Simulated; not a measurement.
# LaScO₃: crystal structure

LaScO₃, orthorhombic, space group Pnma (No. 62), with a = 5.764 Å, b = 8.039 Å and c = 5.639 Å. Cell and atoms were relaxed with PBEsol.

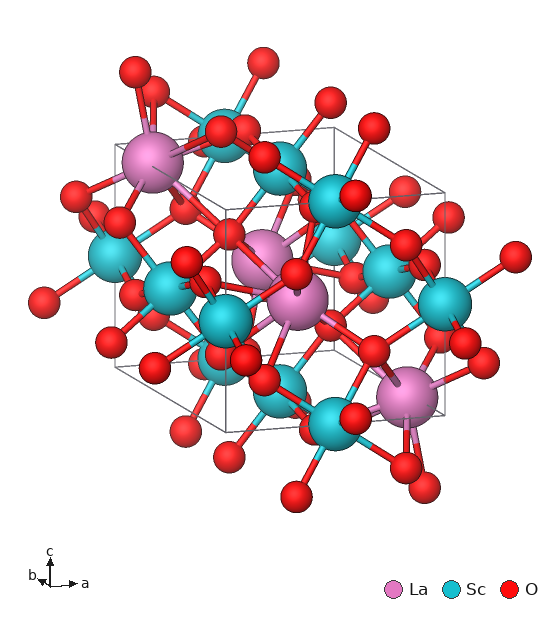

The frame is the conventional cell. Atoms beyond the cell are drawn where they complete the neighbours of those inside.

## Read from the plot

1. How many O atoms surround each La, and how far away?
2. By how many O atoms is Sc surrounded, and in which shape?

## Answers

1. Eight O, 2.37–2.88 Å away.
2. Six O, at the corners of an octahedron, 2.09–2.10 Å away.

The structure is taken as given: this run doesn't tell whether it is the form that the compound takes at room conditions.

The run (cell relaxation, PBEsol, LaScO3, 20 atoms, k-mesh 5×4×5, cutoff 420 eV) took 1.8 min on 4 threads of Arm Neoverse V1, shared host.
